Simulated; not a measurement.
# Zn vacancy in ZnS: how the atoms around it move

A Zn vacancy in ZnS, a crystal with space group F4̄3m: neutral, in a supercell of 23 atoms whose total spin moment was set to 2 μB. The atoms were relaxed with r²SCAN.

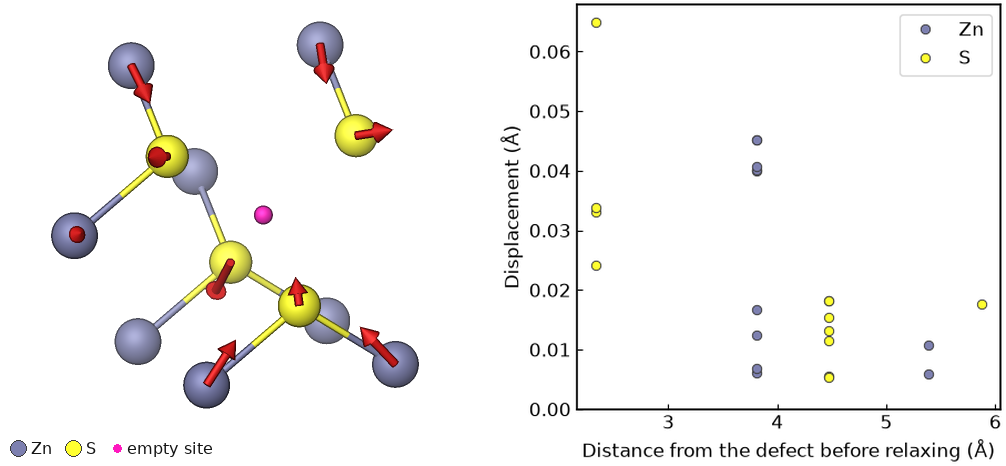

Left: the surroundings of the defect before relaxing, with arrows 23 times as long as the displacements. Right: how far each atom moves.

The nearest neighbours of the empty site are four S. Their distance from it grows from 2.33 to 2.36 Å on average. They don't all do so alike: afterwards they lie between 2.31 and 2.40 Å away. The largest displacement is 0.06 Å; beyond 3.8 Å, half the shortest distance between a defect and its periodic image, no atom moves by more than 0.05 Å.

Run time: 3.3 min on 4 threads of Arm Neoverse V2, shared host (relaxation of atoms, r2SCAN, spin-polarised, Zn11S12, 23 atoms, k-mesh 2×2×2, cutoff 500 eV).
